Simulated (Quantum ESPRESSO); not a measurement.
# Ga₂CoO₄: crystal structure

Ga₂CoO₄, cubic, space group Fd3̄m (No. 227), a = 8.243 Å. This is the relaxed structure, by LDA in Quantum ESPRESSO.

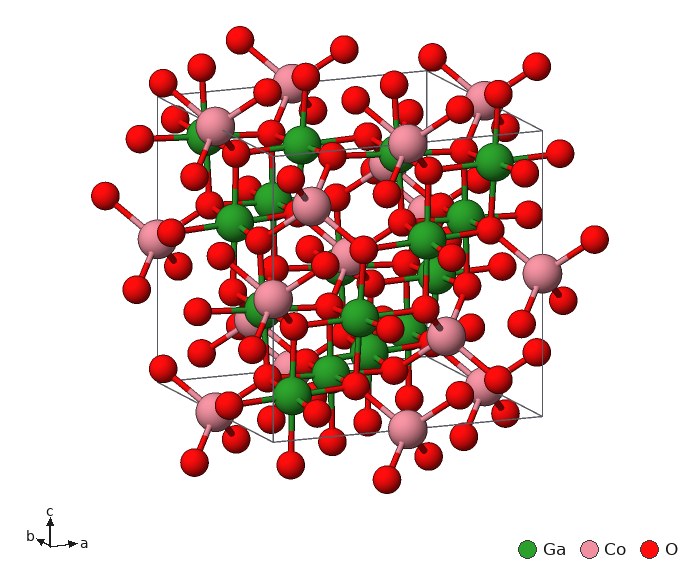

Thin lines mark the conventional cell. Atoms beyond the cell are drawn where they complete the neighbours of those inside.

Each Ga has six O neighbours, 1.98 Å away, at the corners of an octahedron. Each Co has four O neighbours, 1.93 Å away, at the corners of a regular tetrahedron. The GaO₆ octahedra share edges with one another. No two CoO₄ tetrahedra have an atom in common. Each O is bound to one Co and three Ga. The bonds link all atoms into one three-dimensional net.

The conventional cell holds 8 formula units in 560.1 Å³, which makes a density of 6.22 g/cm³.

Run time: 6.6 min on 4 MPI ranks of Arm Neoverse V1, shared host (Quantum ESPRESSO's pw.x, cell relaxation, LDA, spin-polarised, Ga2CoO4, 14 atoms, k-mesh 4×4×4, cutoff 612.3 eV).

[This study's Quantum ESPRESSO runs used version 7.5.]
